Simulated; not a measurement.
**Single-point calculation of Ga$_{2}$Cu**

Ga$_{2}$Cu (P4/mmm, 3 atoms in the cell), computed with DFT, PBE, all-electron LAPW, no spin polarisation.

The structure derives from an entry of the Crystallography Open Database. Figures and captions count atoms from 1; the log counts them from 0 in places.

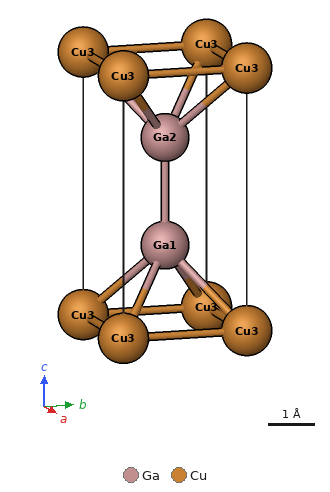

Figure 1. The input geometry (ball-and-stick view of the cell of the calculation, seen slightly off an axis; atoms are numbered from 1 in the order of the input).

## The input
```yaml
crystal:
  lattice:
    - [2.83, 0.0, 0.0]
    - [0.0, 2.83, 0.0]
    - [0.0, 0.0, 5.839]
  atoms:
    - { symbol: Ga, position: [0.5, 0.5, 0.295] }
    - { symbol: Ga, position: [0.5, 0.5, 0.705] }
    - { symbol: Cu, position: [0.0, 0.0, 0.0] }
kpoints:
  mp_grid: { grid: [14, 14, 7], shift: [0.5, 0.5, 0.5] }
  band_path:
    path:
      - [0.0, 0.0, 0.0]
      - [0.0, 0.5, 0.0]
      - [0.5, 0.5, 0.0]
      - [0.0, 0.0, 0.0]
      - [0.0, 0.0, 0.5]
      - [0.0, 0.5, 0.5]
      - [0.5, 0.5, 0.5]
      - [0.0, 0.0, 0.5]
      - [0.0, 0.5, 0.0]
    npoints: 14
scf:
  occupations: { method: fermi_dirac, width: 0.08 }
hamiltonian:
  xc: pbe
  pseudopotentials: { kind: all_electron, lapw: { basis_error: 0.001 } }
output:
  forces: true
  stress: true
  eigenvalues: true
  populations: true
```

Launched with:
```bash
dft run input.yaml --threads 1 --pin off --max-ram 3072MiB --backend cpu --events-out ev --progress --plain --runs-dir out
```

## What the program printed
```
Ga: projections on atomic orbitals take those of the free atom 1s2 2s2 2p6 3s2 3p6 3d10 4s2 4p1, of charge +0.00 (hamiltonian.pseudopotentials.projection_atoms)
Cu: projections on atomic orbitals take those of the free atom 1s2 2s2 2p6 3s2 3p6 3d10 4s1, of charge +0.00 (hamiltonian.pseudopotentials.projection_atoms)
LAPW: plane waves up to 9.449 Å⁻¹, error target 1.0e-3 eV per atom; small_component_spin mean_spin; Cu in spheres of 1.202 Å, 19 of its electrons in bands, Dirac shells []; Ga in spheres of 1.197 Å, 21 of its electrons in bands, Dirac shells [] (how accurate: hamiltonian.pseudopotentials.lapw.basis_error, Limitations)
Engine: dft, aarch64-unknown-linux-gnu
Pseudopotentials: kind: all_electron
Pseudopotential: Ga, LAPW, valence charge 21, lapw/all_electron/scalar/gaussian/Ga, Koelling and Harmon's equation, gaussian nucleus
Pseudopotential: Cu, LAPW, valence charge 19, lapw/all_electron/scalar/gaussian/Cu, Koelling and Harmon's equation, gaussian nucleus
Functional definition: PBE
  parameter kappa = 0.804
  parameter beta = 0.06672455060314922
  exchange = pbe_x(kappa = kappa, mu = beta*pi^2/3)
  correlation = pbe_c(beta = beta)
Crystal: 3 atoms, lattice volume = 46.764 Å³
Basis set: ecut = 340.14118842733444 eV, 661 PW (Γ), exchange–correlation at level 2
Bands: 37, of which v1, the nominal top of the filled ones, is band 31 counted from 1 (30 counted from 0)
Symmetry: 16 space group operations
Space group: P4/mmm (ITA 123), of the structure as read, at distance tolerance 3.6e-5 Å
k-points: 112 of 1372
Non-local potential: Ga, projectors of the file, none
Non-local potential: Cu, projectors of the file, none
Initial density: superposition of atomic densities (chi_scale 0.1, normalization cell, long waves kept (reshape's long-wave potential 0.03 eV rms))
Initial wavefunctions: plane waves of lowest kinetic energy (no species holds an atomic orbital)
Functional: x = pbe(κ = 0.804, μ = 0.2195149727645171), c = pbe(β = 0.06672455060314922)
iter 1 solved again at ethr=5.45e-3 eV; its pass at ethr=1.00e-1 eV (dr2=3.33e0 eV) is discarded
SCF iter   1: F=—  HF=-150835.837396 eV  |F-HF|=—  |Δ(HF+E_count)|=         —  Δρ=6.28e-2  dr2=3.33e0  ethr=5.45e-3  ⟨swp⟩=2.0  Hψ=25812  notcnv=0
preconditioner: auto → Kerker (q_TF=auto, 2.852 Å⁻¹)  [metal: Δε(μ)=0.054 eV  Ē_g=15.195 eV  σ=0.080 eV  W_gap=0.17  n_scr=16 (ndim 8)  ℏωp=33.0 eV  f_vac=0.007  D(μ)=1.15/eV (n_scr^D=2)]
SCF iter   2: F=—  HF=-150840.638269 eV  |F-HF|=—  |Δ(HF+E_count)|=    4.80e0  Δρ=4.45e-2  dr2=2.27e0  ethr=5.45e-3  ⟨swp⟩=3.0  Hψ=13142  notcnv=0
SCF iter   3: F=—  HF=-150835.264193 eV  |F-HF|=—  |Δ(HF+E_count)|=    5.37e0  Δρ=2.38e-2  dr2=6.64e-1  ethr=3.72e-3  ⟨swp⟩=2.0  Hψ=11464  notcnv=0
SCF iter   4: F=—  HF=-150834.236031 eV  |F-HF|=—  |Δ(HF+E_count)|=    1.03e0  Δρ=1.39e-2  dr2=1.16e-1  ethr=1.09e-3  ⟨swp⟩=3.0  Hψ=12835  notcnv=0
SCF iter   5: F=—  HF=-150834.186908 eV  |F-HF|=—  |Δ(HF+E_count)|=         —  Δρ=6.01e-3  dr2=1.71e-2  ethr=1.90e-4  ⟨swp⟩=2.0  Hψ=11658  notcnv=0
the basis was enlarged: its passes take 86.0 KiB over the memory plan, 1 of 1 planned eigensolver slots
SCF iter   6: F=—  HF=-150834.173526 eV  |F-HF|=—  |Δ(HF+E_count)|=   1.34e-2  Δρ=2.93e-3  dr2=4.73e-3  ethr=2.80e-5  ⟨swp⟩=2.0  Hψ=11646  notcnv=0
iter 7 solved again at ethr=3.07e-7 eV; its pass at ethr=7.75e-6 eV (dr2=1.87e-4 eV) is discarded
SCF iter   7: F=—  HF=-150834.172243 eV  |F-HF|=—  |Δ(HF+E_count)|=   1.28e-3  Δρ=5.62e-4  dr2=1.87e-4  ethr=3.07e-7  ⟨swp⟩=2.0  Hψ=20130  notcnv=0
SCF iter   8: F=—  HF=-150834.172276 eV  |F-HF|=—  |Δ(HF+E_count)|=   3.28e-5  Δρ=2.69e-4  dr2=8.31e-5  ethr=3.06e-7  ⟨swp⟩=2.1  Hψ=11662  notcnv=0
SCF iter   9: F=—  HF=-150834.172227 eV  |F-HF|=—  |Δ(HF+E_count)|=   4.94e-5  Δρ=8.83e-5  dr2=7.79e-6  ethr=1.36e-7  ⟨swp⟩=2.0  Hψ=11646  notcnv=0
SCF iter  10: F=—  HF=-150834.172225 eV  |F-HF|=—  |Δ(HF+E_count)|=   2.14e-6  Δρ=3.91e-5  dr2=1.21e-6  ethr=1.28e-8  ⟨swp⟩=2.1  Hψ=11659  notcnv=0
SCF iter  11: F=—  HF=-150834.172225 eV  |F-HF|=—  |Δ(HF+E_count)|=   1.41e-7  Δρ=1.16e-5  dr2=1.70e-7  ethr=1.98e-9  ⟨swp⟩=2.3  Hψ=11681  notcnv=0
SCF iter  12: F=-150834.172225 eV  HF=-150834.172225 eV  |F-HF|=6.81e-8  |Δ(HF+E_count)|=    0.00e0  Δρ=5.39e-6  dr2=4.19e-8  ethr=2.79e-10  ⟨swp⟩=2.0  Hψ=11648  notcnv=0
SCF 1 converged in 12 iterations: F = -150834.172225 eV  dr2 = 4.19e-8
```

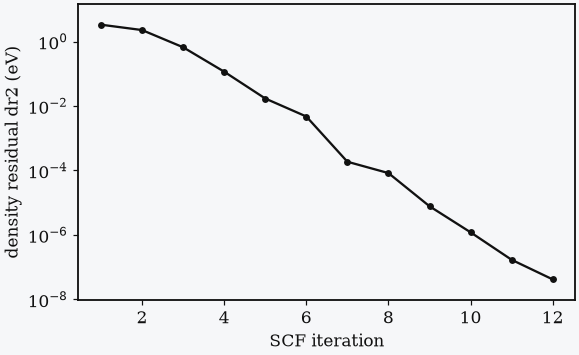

Figure 2. Convergence of the self-consistent field: density residual dr2 against the SCF iteration. The residual falls at every step.

```
NSCF: frozen V_eff on 113 k-points
SCF converged after 12 iterations
Free energy (F): -150834.172225 eV
Harris-Foulkes:  -150834.172225 eV  (|F-HF|=6.81e-8)
Internal energy: -150834.155541 eV  (E = F + TS)
E sigma→0 (E₀):  -150834.163883 eV
Entropy (-TS):   -0.016684 eV (-5.561 meV/atom)
Fermi energy:    13.943407 eV
--- Per-component energies (eV) ---
  E_band       = -1877.428052
  E_kinetic    = 153689.320924
  E_xc         = -5960.455500
  E_electrostatic = -298563.020964  (all electrons and nuclei)
  E_smearing   = -0.016684  (= −TS)
  E_closure    = 0.000000  (closes the sum)
  E_atoms      = -150824.421575  (free atoms, spherical and without spin; not in F)
  Σ components = -150834.172225   (vs F -150834.172225, Δ=0.00e0)
  Basis errors (estimates in eV, not in F): energy 3.7e-4 per atom: plane waves 3.4e-4 (1.9e-4 summed), levels above the bands 6.4e-31, relativity 2.2e-8, radial functions 2.9e-5, core shells 4.5e-10; eigenvalues (radial functions only) 6.9e-6; not estimated: angular momenta, meshes, grids; target (lapw.basis_error) 1.0e-3; muffin-tin radii Cu 1.202 Å, Ga 1.197 Å
--- Forces (eV/Å), atoms counted from 1 ---
  atom   1  Ga    -0.00000000     0.00000000    -0.97484320
  atom   2  Ga     0.00000000     0.00000000     0.97484320
  atom   3  Cu    -0.00000000     0.00000000     0.00000000
  max |Σ_I F_I| component: 3.55e-30 eV/Å
--- Stress (GPa, compression-positive) ---
        0.034846       0.000000       0.000000
        0.000000       0.034846       0.000000
        0.000000       0.000000       3.971563
  P = ⅓ Tr σ = 1.3471 GPa (13.471 kbar)
--- Band table (eV; the first three rows and the last of 112) ---
  k-point 0: bands = ["-129.8874", "-129.8857", "-99.3055", "-80.6256", "-80.6256", "-80.6241", "-80.6241", "-80.6053", "-80.5851", "-56.7146", "-56.6517", "-56.6517", "-1.3485", "-1.2600", "-1.2038", "-1.0205", "-1.0193", "-0.8995", "-0.8763", "-0.8522", "-0.8128", "-0.8128", "2.6969", "6.3275", "8.0615", "9.9249", "10.6919", "10.7224", "10.7558", "11.0588", "19.8187", "20.1857", "20.2841", "23.2867", "23.8527", "24.0724", "24.8170"]
  k-point 1: bands = ["-129.8874", "-129.8857", "-99.3055", "-80.6256", "-80.6256", "-80.6241", "-80.6241", "-80.6053", "-80.5851", "-56.7146", "-56.6517", "-56.6517", "-1.3348", "-1.2580", "-1.2058", "-1.0178", "-1.0168", "-0.9101", "-0.8757", "-0.8528", "-0.8158", "-0.8154", "2.8775", "5.4020", "9.0766", "9.9250", "10.6981", "10.7197", "10.9683", "11.0589", "17.8769", "20.4049", "20.5041", "23.0973", "23.2371", "24.9393", "25.3547"]
  k-point 2: bands = ["-129.8874", "-129.8857", "-99.3055", "-80.6256", "-80.6256", "-80.6241", "-80.6241", "-80.6052", "-80.5851", "-56.7146", "-56.6517", "-56.6517", "-1.3168", "-1.2552", "-1.2086", "-1.0143", "-1.0136", "-0.9243", "-0.8750", "-0.8535", "-0.8197", "-0.8187", "3.2385", "4.5229", "9.7636", "9.9251", "10.6963", "10.7164", "11.0589", "11.6986", "15.9769", "20.8332", "20.9355", "22.2284", "22.3486", "25.1139", "26.0511"]
  k-point 111: bands = ["-129.8870", "-129.8853", "-99.3036", "-80.6294", "-80.6294", "-80.6278", "-80.6278", "-80.6046", "-80.5846", "-56.7120", "-56.6661", "-56.6661", "-1.1751", "-1.1740", "-1.1645", "-1.1636", "-1.1330", "-0.9330", "-0.9326", "-0.7619", "-0.7440", "-0.6966", "8.8626", "9.5619", "9.7137", "10.6785", "11.3174", "11.3527", "12.6169", "13.1756", "14.0426", "14.0522", "15.2833", "17.2159", "17.5460", "19.0823", "21.4487"]
--- Löwdin populations: 3 sites ---
  site symbol       q [e]
     0     Ga     31.3352
     1     Ga     31.3352
     2     Cu     28.2198
  spilling = 0.001207 (of n_electrons = 91.000000)
```

## File populations.tsv
```
# site	symbol	l	j	q
# orbitals = lowdin
# n_electrons = 91.000000
# spilling = 0.001207
# projection_atom_Ga: 1s2 2s2 2p6 3s2 3p6 3d10 4s2 4p1
# projection_atom_Cu: 1s2 2s2 2p6 3s2 3p6 3d10 4s1
0	Ga	0_1S	-	1.999987
0	Ga	0_2S	-	1.999359
0	Ga	0_3S	-	1.985299
0	Ga	0_4S	-	1.141816
0	Ga	1_2P	-	5.999988
0	Ga	1_3P	-	5.995562
0	Ga	1_4P	-	2.224962
0	Ga	2_3D	-	9.988211
1	Ga	0_1S	-	1.999987
1	Ga	0_2S	-	1.999359
1	Ga	0_3S	-	1.985299
1	Ga	0_4S	-	1.141816
1	Ga	1_2P	-	5.999988
1	Ga	1_3P	-	5.995562
1	Ga	1_4P	-	2.224962
1	Ga	2_3D	-	9.988211
2	Cu	0_1S	-	1.999976
2	Cu	0_2S	-	1.998804
2	Cu	0_3S	-	1.970815
2	Cu	0_4S	-	0.552596
2	Cu	1_2P	-	5.999994
2	Cu	1_3P	-	5.997538
2	Cu	2_3D	-	9.700089
```

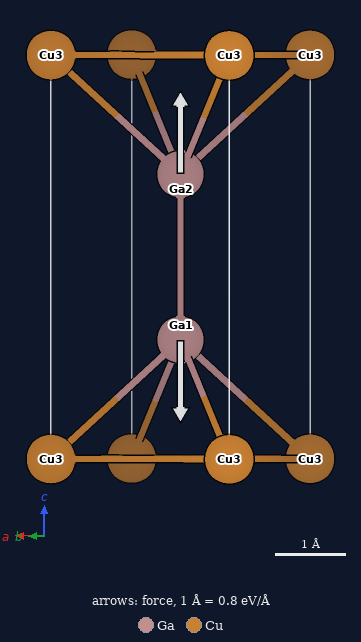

Figure 3. Forces on the atoms as white arrows (ball-and-stick view of the cell of the calculation, seen at an oblique angle; atoms are numbered from 1 in the order of the input). The largest act on Ga1, Ga2 (0.97 eV/Å). The geometry is not a stationary point of this energy.

## Summary

```tsv
quantity	value
outcome	converged
space group (tolerance 0.01 Å)	P4/mmm (123)
electrons in bands (core shells apart)	61
free energy	−150834.1722 eV
Fermi energy	13.943 eV
pressure	1.35 GPa
largest force (length of the vector)	0.975 eV/Å
hardware	1 thread of Arm Neoverse V2, 24 GiB of memory available, shared host
wall time	98 s
peak memory	0.7 GiB
```

## Notes

Settings chosen away from the usual ones: kpoints.mp_grid.shift = [0.5, 0.5, 0.5].
